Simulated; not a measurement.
**Molecular dynamics of AlGaNH3 (part 1 of 2)**

The run: molecular dynamics of AlGaNH3. Method and program: RKS BLYP/6-31G*.

The geometry comes from this level: PBE0-D4/def2-TZVP. Figures and captions count atoms from 1; the log counts them from 0 in places.

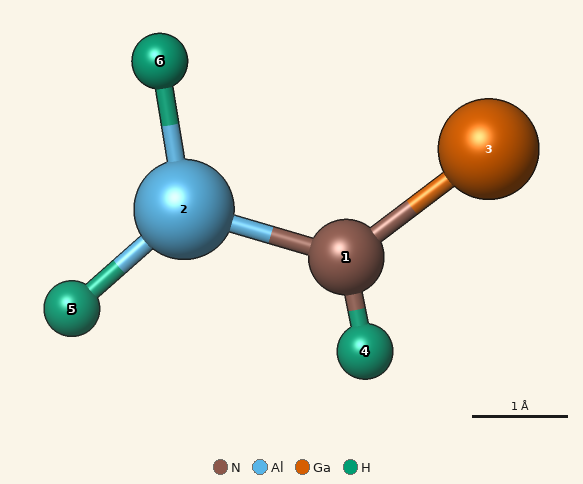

Fig. 1: The input geometry (ball-and-stick view, seen on its broad side; atoms are numbered from 1 in the order of the input). Sticks mark near contacts. Bond lengths as drawn: Al–H 1.59 Å, Al–N 1.78 Å, Ga–N 1.89 Å and H–N 1.02 Å.

Results in brief:

| quantity | value |
| --- | --- |
| outcome | finished |
| mean temperature over the second half | 600 K |
| trajectory | 50 steps, 25 fs |
| ensemble | nvt_langevin |
| temperature in the input | 1000 K |
| time step | 0.5 fs |
| potential energy (last step) | −60508.1466 eV |
| SCF solution under orbital rotations (last step) | stable |
| largest force (length of the vector) (last step) | 1.539 eV/Å |
| dipole moment (last step) | 1.24 D |
| hardware | 2 threads of Arm Neoverse V1, 23 GiB of memory available, shared host |
| wall time | 65 s (CPU time 2.1 min) |
| peak memory | 0.33 GiB |

So short a trajectory is not equilibrated. The logged temperature at the start can lie below the typed one, since it is counted over all degrees of freedom. The temperature stays far from the 1000 K of the thermostat over the second half: the run isn't equilibrated.

Input file:
```yaml
crystal:
  periodic: [false, false, false]
  atoms:
    - {symbol: N, position_ang: [-0.808042, -0.340126, 0.109772]}
    - {symbol: Al, position_ang: [0.796071, 0.272419, -0.357796]}
    - {symbol: Ga, position_ang: [-1.526125, -0.380635, 1.859989]}
    - {symbol: H, position_ang: [-1.402606, -0.705416, -0.628358]}
    - {symbol: H, position_ang: [1.296768, 0.257572, -1.862334]}
    - {symbol: H, position_ang: [1.686033, 0.832186, 0.832627]}
basis:
  gaussian: {orbitals: "6-31G*"}
hamiltonian: {xc: {name: BLYP}}
md: {timestep: 0.5 fs, n_steps: 50, ensemble: nvt_langevin, temperature: 1000, initial_velocities: maxwell_boltzmann, friction: 0.01, seed: 34}
```

Launch command:
```bash
dft run in.yaml --threads 2 --pin off --events-out ev --progress --plain --max-ram 4352MiB
```

The program's output:
```
Functional definition: BLYP
  name "BLYP"
  cite "Becke, Phys. Rev. A 38, 3098 (1988) doi:10.1103/PhysRevA.38.3098"
  cite "Lee, Yang & Parr, Phys. Rev. B 37, 785 (1988) doi:10.1103/PhysRevB.37.785"
  parameter beta = 0.0042
  parameter a = 0.04918
  parameter b = 0.132
  parameter c = 0.2533
  parameter d = 0.349
  exchange = b88_x(beta = beta)
  correlation = lyp_c(a = a, b = b, c = c, d = d)
908 factors; their error is unknown
mean field evaluation 1: about -60494.5590 eV, gradient 8.2e1 eV
mean field evaluation 2: about -60382.7580 eV, gradient 1.7e2 eV
mean field evaluation 4: about -60507.6349 eV, gradient 1.4e1 eV
mean field evaluation 8: about -60508.4345 eV, gradient 1.2e-1 eV
mean field evaluation 16: about -60508.4130 eV, gradient 3.1e-4 eV
mean field -60508.41295408 eV, -2223.6431619869 hartree, gradient 4.4e-5 eV, S^2 0.000000; 0 other end points of the search recorded, 0 dependent functions left out
the calculation of the forces begins
reference -60508.41329163 eV, -2223.6431743918 hartree; 27, 27 occupied and 48, 48 virtual orbitals, 908 factors
md step     0: t =     0.00 fs  T =   833.3 K  F+E_penalty+E_count = -60508.41295408 eV  E_kin = 0.646300 eV  (27 SCF iters)
these checks for a lower state are left out or cut short: starts, cluster_reference, orbital_swaps, neighbouring_geometries, increment
908 factors; their error is unknown
mean field -60508.41252977 eV, -2223.6431463940 hartree, gradient 2.4e-5 eV, S^2 0.000000; 0 other end points of the search recorded, 0 dependent functions left out
the calculation of the forces begins
reference -60508.41286785 eV, -2223.6431588183 hartree; 27, 27 occupied and 48, 48 virtual orbitals, 908 factors
md step     1: t =     0.50 fs  T =   808.7 K  F+E_penalty+E_count = -60508.41252977 eV  E_kin = 0.627228 eV  (29 SCF iters)
[... from here on the SCF iterations and repeated set-up lines of each step are left out, up to the last step ...]
md step     2: t =     1.00 fs  T =   734.1 K  F+E_penalty+E_count = -60508.38174323 eV  E_kin = 0.569377 eV  (30 SCF iters)
md step     3: t =     1.50 fs  T =   736.5 K  F+E_penalty+E_count = -60508.33360383 eV  E_kin = 0.571235 eV  (30 SCF iters)
md step     4: t =     2.00 fs  T =   648.1 K  F+E_penalty+E_count = -60508.27961198 eV  E_kin = 0.502664 eV  (30 SCF iters)
md step     5: t =     2.50 fs  T =   591.1 K  F+E_penalty+E_count = -60508.22917420 eV  E_kin = 0.458414 eV  (31 SCF iters)
md step     6: t =     3.00 fs  T =   542.1 K  F+E_penalty+E_count = -60508.19594557 eV  E_kin = 0.420434 eV  (31 SCF iters)
md step     7: t =     3.50 fs  T =   492.9 K  F+E_penalty+E_count = -60508.18371086 eV  E_kin = 0.382271 eV  (30 SCF iters)
md step     8: t =     4.00 fs  T =   510.1 K  F+E_penalty+E_count = -60508.19041279 eV  E_kin = 0.395648 eV  (30 SCF iters)
md step     9: t =     4.50 fs  T =   569.8 K  F+E_penalty+E_count = -60508.21058685 eV  E_kin = 0.441930 eV  (30 SCF iters)
md step    10: t =     5.00 fs  T =   540.5 K  F+E_penalty+E_count = -60508.23185512 eV  E_kin = 0.419193 eV  (30 SCF iters)
md step    11: t =     5.50 fs  T =   565.0 K  F+E_penalty+E_count = -60508.24894642 eV  E_kin = 0.438174 eV  (29 SCF iters)
md step    12: t =     6.00 fs  T =   587.4 K  F+E_penalty+E_count = -60508.25621216 eV  E_kin = 0.455584 eV  (29 SCF iters)
md step    13: t =     6.50 fs  T =   589.8 K  F+E_penalty+E_count = -60508.25111533 eV  E_kin = 0.457432 eV  (29 SCF iters)
md step    14: t =     7.00 fs  T =   594.7 K  F+E_penalty+E_count = -60508.23389031 eV  E_kin = 0.461235 eV  (28 SCF iters)
md step    15: t =     7.50 fs  T =   615.5 K  F+E_penalty+E_count = -60508.20641249 eV  E_kin = 0.477339 eV  (28 SCF iters)
md step    16: t =     8.00 fs  T =   574.7 K  F+E_penalty+E_count = -60508.17319377 eV  E_kin = 0.445726 eV  (28 SCF iters)
md step    17: t =     8.50 fs  T =   548.4 K  F+E_penalty+E_count = -60508.15077404 eV  E_kin = 0.425330 eV  (28 SCF iters)
md step    18: t =     9.00 fs  T =   607.1 K  F+E_penalty+E_count = -60508.14846671 eV  E_kin = 0.470864 eV  (29 SCF iters)
md step    19: t =     9.50 fs  T =   598.2 K  F+E_penalty+E_count = -60508.16101427 eV  E_kin = 0.463973 eV  (29 SCF iters)
md step    20: t =    10.00 fs  T =   596.9 K  F+E_penalty+E_count = -60508.17925236 eV  E_kin = 0.462934 eV  (29 SCF iters)
md step    21: t =    10.50 fs  T =   640.2 K  F+E_penalty+E_count = -60508.19599037 eV  E_kin = 0.496517 eV  (29 SCF iters)
md step    22: t =    11.00 fs  T =   707.9 K  F+E_penalty+E_count = -60508.19928496 eV  E_kin = 0.549023 eV  (31 SCF iters)
md step    23: t =    11.50 fs  T =   661.7 K  F+E_penalty+E_count = -60508.18651621 eV  E_kin = 0.513222 eV  (31 SCF iters)
md step    24: t =    12.00 fs  T =   584.2 K  F+E_penalty+E_count = -60508.16016701 eV  E_kin = 0.453118 eV  (32 SCF iters)
md step    25: t =    12.50 fs  T =   568.3 K  F+E_penalty+E_count = -60508.12544524 eV  E_kin = 0.440752 eV  (31 SCF iters)
md step    26: t =    13.00 fs  T =   524.7 K  F+E_penalty+E_count = -60508.09282885 eV  E_kin = 0.406958 eV  (31 SCF iters)
md step    27: t =    13.50 fs  T =   491.2 K  F+E_penalty+E_count = -60508.07353415 eV  E_kin = 0.380960 eV  (31 SCF iters)
md step    28: t =    14.00 fs  T =   510.5 K  F+E_penalty+E_count = -60508.07442260 eV  E_kin = 0.395950 eV  (31 SCF iters)
md step    29: t =    14.50 fs  T =   520.4 K  F+E_penalty+E_count = -60508.09339205 eV  E_kin = 0.403597 eV  (31 SCF iters)
md step    30: t =    15.00 fs  T =   571.0 K  F+E_penalty+E_count = -60508.11929671 eV  E_kin = 0.442807 eV  (30 SCF iters)
md step    31: t =    15.50 fs  T =   583.7 K  F+E_penalty+E_count = -60508.14160477 eV  E_kin = 0.452674 eV  (30 SCF iters)
md step    32: t =    16.00 fs  T =   560.3 K  F+E_penalty+E_count = -60508.14893145 eV  E_kin = 0.434556 eV  (30 SCF iters)
md step    33: t =    16.50 fs  T =   601.7 K  F+E_penalty+E_count = -60508.13383073 eV  E_kin = 0.466670 eV  (30 SCF iters)
md step    34: t =    17.00 fs  T =   564.8 K  F+E_penalty+E_count = -60508.09916058 eV  E_kin = 0.438074 eV  (30 SCF iters)
md step    35: t =    17.50 fs  T =   533.4 K  F+E_penalty+E_count = -60508.06233115 eV  E_kin = 0.413673 eV  (29 SCF iters)
md step    36: t =    18.00 fs  T =   512.1 K  F+E_penalty+E_count = -60508.04226993 eV  E_kin = 0.397130 eV  (29 SCF iters)
md step    37: t =    18.50 fs  T =   535.7 K  F+E_penalty+E_count = -60508.05035202 eV  E_kin = 0.415494 eV  (29 SCF iters)
md step    38: t =    19.00 fs  T =   616.5 K  F+E_penalty+E_count = -60508.08109651 eV  E_kin = 0.478105 eV  (29 SCF iters)
md step    39: t =    19.50 fs  T =   739.9 K  F+E_penalty+E_count = -60508.11926951 eV  E_kin = 0.573851 eV  (32 SCF iters)
md step    40: t =    20.00 fs  T =   768.2 K  F+E_penalty+E_count = -60508.14716879 eV  E_kin = 0.595805 eV  (31 SCF iters)
md step    41: t =    20.50 fs  T =   715.3 K  F+E_penalty+E_count = -60508.15322955 eV  E_kin = 0.554725 eV  (29 SCF iters)
md step    42: t =    21.00 fs  T =   734.5 K  F+E_penalty+E_count = -60508.13857866 eV  E_kin = 0.569686 eV  (30 SCF iters)
md step    43: t =    21.50 fs  T =   635.9 K  F+E_penalty+E_count = -60508.10930932 eV  E_kin = 0.493182 eV  (30 SCF iters)
md step    44: t =    22.00 fs  T =   636.2 K  F+E_penalty+E_count = -60508.07756670 eV  E_kin = 0.493418 eV  (30 SCF iters)
md step    45: t =    22.50 fs  T =   563.7 K  F+E_penalty+E_count = -60508.05263768 eV  E_kin = 0.437155 eV  (30 SCF iters)
md step    46: t =    23.00 fs  T =   560.1 K  F+E_penalty+E_count = -60508.04303297 eV  E_kin = 0.434391 eV  (31 SCF iters)
md step    47: t =    23.50 fs  T =   551.9 K  F+E_penalty+E_count = -60508.05161401 eV  E_kin = 0.428065 eV  (30 SCF iters)
md step    48: t =    24.00 fs  T =   605.4 K  F+E_penalty+E_count = -60508.07579995 eV  E_kin = 0.469558 eV  (30 SCF iters)
md step    49: t =    24.50 fs  T =   655.4 K  F+E_penalty+E_count = -60508.11029698 eV  E_kin = 0.508335 eV  (30 SCF iters)
these checks for a lower state are left out or cut short: starts, cluster_reference, orbital_swaps, neighbouring_geometries, increment
908 factors; their error is unknown
mean field -60508.14630375 eV, -2223.6333627682 hartree, gradient 9.3e-6 eV, S^2 0.000000; 0 other end points of the search recorded, 0 dependent functions left out
the calculation of the forces begins
reference -60508.14664239 eV, -2223.6333752130 hartree; 27, 27 occupied and 48, 48 virtual orbitals, 908 factors
908 factors; their error is unknown
mean field evaluation 416: about -60508.1404 eV, gradient 2.8e0 eV
mean field -60508.14630375 eV, -2223.6333627682 hartree, gradient 1.0e-5 eV, S^2 0.000000; 1 other end points of the search recorded, 0 dependent functions left out
the calculation of the forces begins
reference -60508.14664239 eV, -2223.6333752130 hartree; 27, 27 occupied and 48, 48 virtual orbitals, 908 factors
md step    50: t =    25.00 fs  T =   744.9 K  F+E_penalty+E_count = -60508.14630375 eV  E_kin = 0.577693 eV  (29 SCF iters)
```

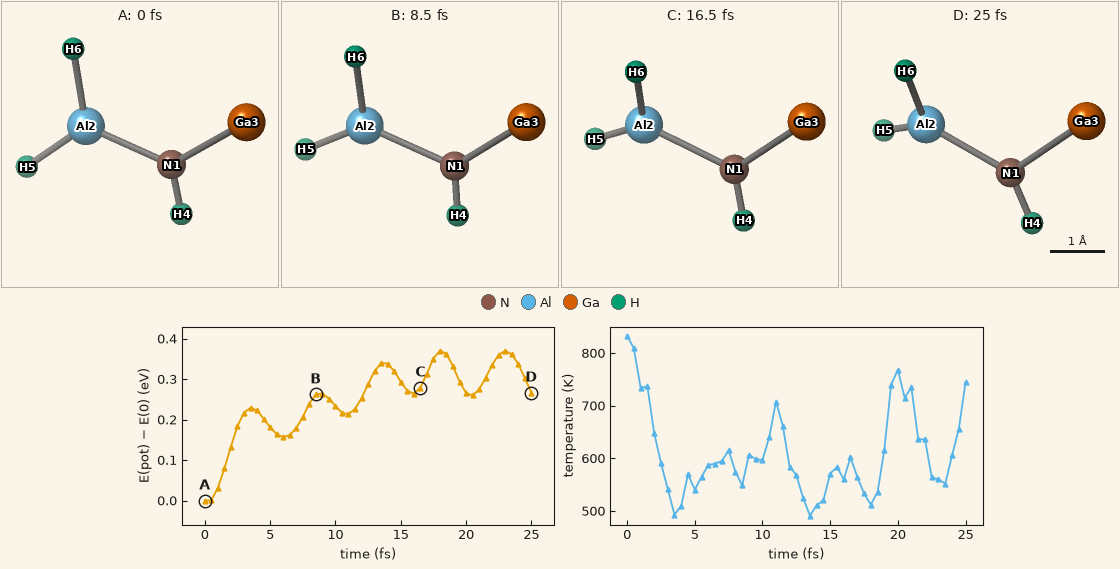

Fig. 2: Frames of the molecular dynamics (ball-and-stick, seen at a tilt) above the curves, on which the letters mark them. The trajectory kept here has 51 frames over 25 fs. The temperature starts at 833 K, ranges from 491 to 833 K and averages 600 K over the second half. The potential energy ends 0.267 eV above its first value. After an unweighted best fit of the last frame on the first, the root-mean-square displacement is 0.36 Å.

```
Total energy: -60508.14664239 eV, -2223.6333752130 hartree
Atom 0 at    -0.816389    -0.394602    -0.068911 Å, force    -0.906982    -0.067023     0.279682 eV/Å
Atom 1 at     0.853657     0.322639    -0.320295 Å, force    -0.601656    -0.054923     0.111741 eV/Å
Atom 2 at    -1.539312    -0.372215     1.800708 Å, force     0.107031     0.061713    -0.529785 eV/Å
Atom 3 at    -1.536169    -0.890076    -0.680414 Å, force     1.384701     0.455001     0.493418 eV/Å
Atom 4 at     1.902485    -0.339622    -1.337197 Å, force    -0.000886     0.216368     0.006242 eV/Å
Atom 5 at     1.154254     1.593823     0.701459 Å, force     0.017792    -0.611136    -0.361299 eV/Å
Dipole moment:    -0.228958    -0.101576    -0.060322 e Å
```

Trajectory as extended XYZ (Å, eV, eV/Å), 51 frames, from step=0 to step=50:
```
6
Properties=species:S:1:pos:R:3:forces:R:3 step=0 time_fs=0.0 energy=-60508.41295 temperature=833.3
N    -0.8080   -0.3401    0.1098   -0.0077  -0.0156  -0.0814
Al    0.7961    0.2724   -0.3578    0.5963   0.2318  -0.1474
Ga   -1.5261   -0.3806    1.8600   -0.3307  -0.0296   0.7338
H    -1.4026   -0.7054   -0.6284   -0.3745  -0.2264  -0.4405
H     1.2968    0.2576   -1.8623    0.0379  -0.0086  -0.1631
H     1.6860    0.8322    0.8326    0.0786   0.0484   0.0985
6
Properties=species:S:1:pos:R:3:forces:R:3 step=1 time_fs=0.5 energy=-60508.41253 temperature=808.7
N    -0.8096   -0.3405    0.1146   -0.5299  -0.3589  -1.0247
Al    0.7973    0.2725   -0.3578    0.6746   0.2870  -0.0063
Ga   -1.5262   -0.3806    1.8591   -0.3743  -0.0344   0.8094
H    -1.4153   -0.7072   -0.6523    0.2561   0.1456   0.3818
H     1.3216    0.2414   -1.8602    0.0004  -0.0082  -0.0875
H     1.6768    0.8558    0.8518   -0.0268  -0.0312  -0.0727
6
Properties=species:S:1:pos:R:3:forces:R:3 step=2 time_fs=1.0 energy=-60508.38174 temperature=734.1
N    -0.8111   -0.3406    0.1189   -0.9078  -0.6006  -1.7874
Al    0.7988    0.2726   -0.3579    0.7330   0.3290   0.0969
Ga   -1.5263   -0.3803    1.8583   -0.4144  -0.0384   0.8801
H    -1.4288   -0.7074   -0.6739    0.7423   0.4174   1.0316
H     1.3465    0.2246   -1.8588   -0.0420  -0.0042   0.0001
H     1.6671    0.8784    0.8695   -0.1110  -0.1032  -0.2214
6
Properties=species:S:1:pos:R:3:forces:R:3 step=3 time_fs=1.5 energy=-60508.33360 temperature=736.5
N    -0.8132   -0.3404    0.1229   -1.1401  -0.7471  -2.3884
Al    0.8005    0.2727   -0.3578    0.7634   0.3584   0.1900
Ga   -1.5264   -0.3799    1.8576   -0.4535  -0.0419   0.9507
H    -1.4408   -0.7052   -0.6935    1.0889   0.5957   1.5166
H     1.3716    0.2070   -1.8564   -0.0839   0.0020   0.0794
H     1.6563    0.9002    0.8858   -0.1748  -0.1672  -0.3484
6
Properties=species:S:1:pos:R:3:forces:R:3 step=4 time_fs=2.0 energy=-60508.27961 temperature=648.1
N    -0.8160   -0.3402    0.1268   -1.2430  -0.8203  -2.8701
Al    0.8022    0.2725   -0.3579    0.7747   0.3800   0.2809
Ga   -1.5266   -0.3793    1.8569   -0.4929  -0.0452   1.0234
H    -1.4487   -0.7010   -0.7117    1.3113   0.7004   1.8711
H     1.3979    0.1908   -1.8529   -0.1286   0.0078   0.1506
H     1.6447    0.9200    0.9006   -0.2216  -0.2227  -0.4558
6
Properties=species:S:1:pos:R:3:forces:R:3 step=5 time_fs=2.5 energy=-60508.22917 temperature=591.1
N    -0.8190   -0.3396    0.1303   -1.2563  -0.8416  -3.2427
Al    0.8039    0.2725   -0.3580    0.7758   0.3931   0.3598
Ga   -1.5268   -0.3787    1.8565   -0.5285  -0.0481   1.0912
H    -1.4531   -0.6951   -0.7268    1.4392   0.7510   2.1168
H     1.4249    0.1760   -1.8489   -0.1768   0.0142   0.2199
H     1.6329    0.9373    0.9142   -0.2534  -0.2686  -0.5448
6
Properties=species:S:1:pos:R:3:forces:R:3 step=6 time_fs=3.0 energy=-60508.19595 temperature=542.1
N    -0.8217   -0.3389    0.1330   -1.1789  -0.8087  -3.4783
Al    0.8060    0.2725   -0.3579    0.7710   0.4048   0.4329
Ga   -1.5270   -0.3783    1.8561   -0.5564  -0.0499   1.1457
H    -1.4522   -0.6863   -0.7374    1.4621   0.7416   2.2353
H     1.4521    0.1627   -1.8442   -0.2254   0.0204   0.2831
H     1.6202    0.9541    0.9264   -0.2724  -0.3083  -0.6187
6
Properties=species:S:1:pos:R:3:forces:R:3 step=7 time_fs=3.5 energy=-60508.18371 temperature=492.9
N    -0.8242   -0.3387    0.1349   -1.0255  -0.7317  -3.5848
Al    0.8083    0.2727   -0.3577    0.7545   0.4151   0.4944
Ga   -1.5275   -0.3781    1.8557   -0.5762  -0.0502   1.1869
H    -1.4469   -0.6756   -0.7426    1.3988   0.6837   2.2369
H     1.4784    0.1514   -1.8394   -0.2731   0.0254   0.3415
H     1.6064    0.9719    0.9360   -0.2786  -0.3423  -0.6748
6
Properties=species:S:1:pos:R:3:forces:R:3 step=8 time_fs=4.0 energy=-60508.19041 temperature=510.1
N    -0.8266   -0.3392    0.1358   -0.8036  -0.6124  -3.5600
Al    0.8110    0.2730   -0.3574    0.7184   0.4132   0.5424
Ga   -1.5277   -0.3780    1.8554   -0.5879  -0.0490   1.2159
H    -1.4402   -0.6636   -0.7415    1.2681   0.5859   2.1206
H     1.5036    0.1403   -1.8347   -0.3189   0.0321   0.3976
H     1.5926    0.9890    0.9436   -0.2761  -0.3698  -0.7165
6
Properties=species:S:1:pos:R:3:forces:R:3 step=9 time_fs=4.5 energy=-60508.21059 temperature=569.8
N    -0.8294   -0.3402    0.1358   -0.5015  -0.4493  -3.4062
Al    0.8142    0.2734   -0.3570    0.6580   0.3968   0.5931
Ga   -1.5278   -0.3779    1.8549   -0.5939  -0.0466   1.2376
H    -1.4318   -0.6502   -0.7355    1.0596   0.4471   1.8806
H     1.5286    0.1283   -1.8283   -0.3588   0.0401   0.4387
H     1.5780    1.0041    0.9502   -0.2634  -0.3882  -0.7437
6
Properties=species:S:1:pos:R:3:forces:R:3 step=10 time_fs=5.0 energy=-60508.23185 temperature=540.5
N    -0.8325   -0.3413    0.1351   -0.1515  -0.2647  -3.1610
Al    0.8175    0.2740   -0.3566    0.5771   0.3673   0.6366
Ga   -1.5279   -0.3778    1.8542   -0.5959  -0.0437   1.2517
H    -1.4229   -0.6368   -0.7278    0.8008   0.2874   1.5582
H     1.5524    0.1160   -1.8207   -0.3920   0.0488   0.4667
H     1.5619    1.0177    0.9546   -0.2384  -0.3952  -0.7522
6
Properties=species:S:1:pos:R:3:forces:R:3 step=11 time_fs=5.5 energy=-60508.24895 temperature=565.0
N    -0.8359   -0.3426    0.1339    0.2483  -0.0602  -2.8140
Al    0.8208    0.2748   -0.3561    0.4839   0.3329   0.6749
Ga   -1.5281   -0.3779    1.8534   -0.5949  -0.0406   1.2604
H    -1.4144   -0.6237   -0.7183    0.4904   0.1084   1.1447
H     1.5744    0.1037   -1.8121   -0.4185   0.0571   0.4837
H     1.5456    1.0314    0.9570   -0.2093  -0.3977  -0.7496
6
Properties=species:S:1:pos:R:3:forces:R:3 step=12 time_fs=6.0 energy=-60508.25621 temperature=587.4
N    -0.8396   -0.3438    0.1326    0.7060   0.1641  -2.3614
Al    0.8239    0.2754   -0.3553    0.3841   0.2999   0.7115
Ga   -1.5284   -0.3781    1.8524   -0.5941  -0.0372   1.2729
H    -1.4074   -0.6112   -0.7061    0.1226  -0.0910   0.6271
H     1.5956    0.0917   -1.8022   -0.4398   0.0639   0.4917
H     1.5286    1.0460    0.9584   -0.1787  -0.3996  -0.7419
6
Properties=species:S:1:pos:R:3:forces:R:3 step=13 time_fs=6.5 energy=-60508.25111 temperature=589.8
N    -0.8434   -0.3449    0.1309    1.2084   0.4017  -1.8043
Al    0.8270    0.2758   -0.3543    0.2802   0.2625   0.7369
Ga   -1.5288   -0.3783    1.8513   -0.5906  -0.0336   1.2806
H    -1.4021   -0.5995   -0.6925   -0.2966  -0.3047   0.0187
H     1.6158    0.0781   -1.7913   -0.4559   0.0715   0.4932
H     1.5115    1.0604    0.9581   -0.1455  -0.3974  -0.7251
6
Properties=species:S:1:pos:R:3:forces:R:3 step=14 time_fs=7.0 energy=-60508.23389 temperature=594.7
N    -0.8471   -0.3462    0.1284    1.7178   0.6328  -1.2003
Al    0.8302    0.2757   -0.3532    0.1674   0.2200   0.7483
Ga   -1.5292   -0.3786    1.8503   -0.5827  -0.0297   1.2763
H    -1.3982   -0.5906   -0.6801   -0.7300  -0.5134  -0.6160
H     1.6342    0.0630   -1.7798   -0.4653   0.0799   0.4896
H     1.4933    1.0747    0.9563   -0.1072  -0.3895  -0.6980
```
